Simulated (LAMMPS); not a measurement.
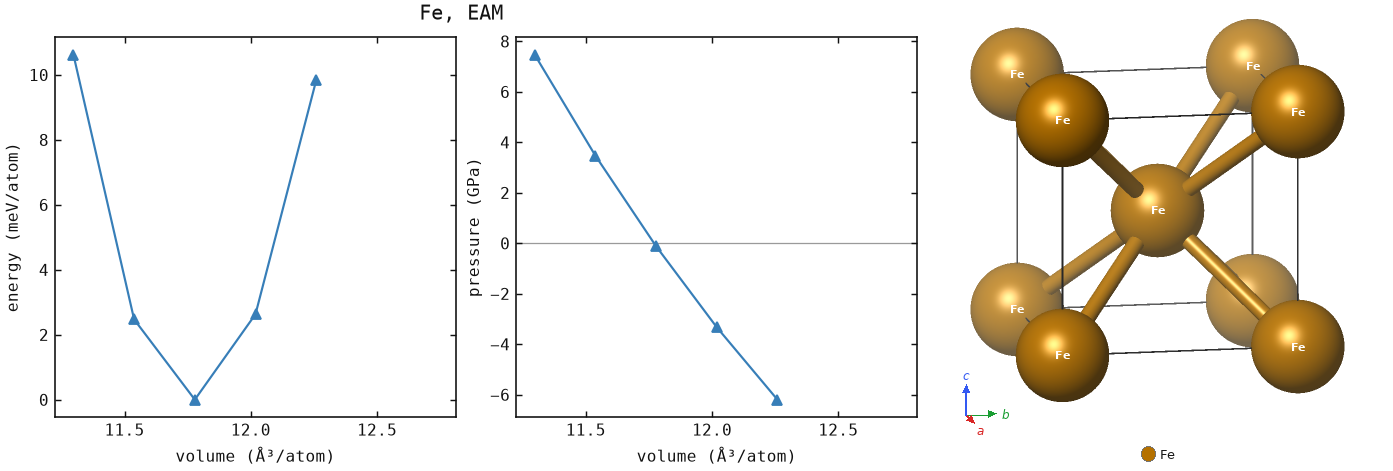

Plotted: energy and pressure against volume for Fe, space group Im-3m (No. 229). The conventional cell is drawn beside the plot.

The given structure:
```cif
data_structure
_symmetry_space_group_name_H-M 'P 1'
_symmetry_Int_Tables_number 1
_cell_length_a 2.4993
_cell_length_b 2.4993
_cell_length_c 2.4993
_cell_angle_alpha 109.471
_cell_angle_beta 109.471
_cell_angle_gamma 109.471
_cell_volume 12.02
loop_
_atom_site_label
_atom_site_type_symbol
_atom_site_fract_x
_atom_site_fract_y
_atom_site_fract_z
_atom_site_occupancy
Fe1 Fe 0.00000 0.00000 0.00000 1
```

Computed with LAMMPS 22 Jul 2025 update 4: interatomic potential or force field; energies at scaled volumes of the given cell, shape and fractions fixed unless a setting frees them, counted from the fit's minimum, third-order Birch-Murnaghan fit.

method EAM; potentials Zhou04_create_eam.

The points at volume 12.50 Å³/atom and 12.74 Å³/atom are left out of the plot. What values does the calculation give there?

| volume (Å³/atom) | energy (meV/atom) | pressure (GPa) |
| --- | --- | --- |
| 12.50 | 21.09 | −8.76 |
| 12.74 | 35.96 | −11.02 |

Time and hardware: the LAMMPS run behind this took 0.12 s of wall time on one thread of Arm Neoverse V2. The host was shared, so the time is rough.
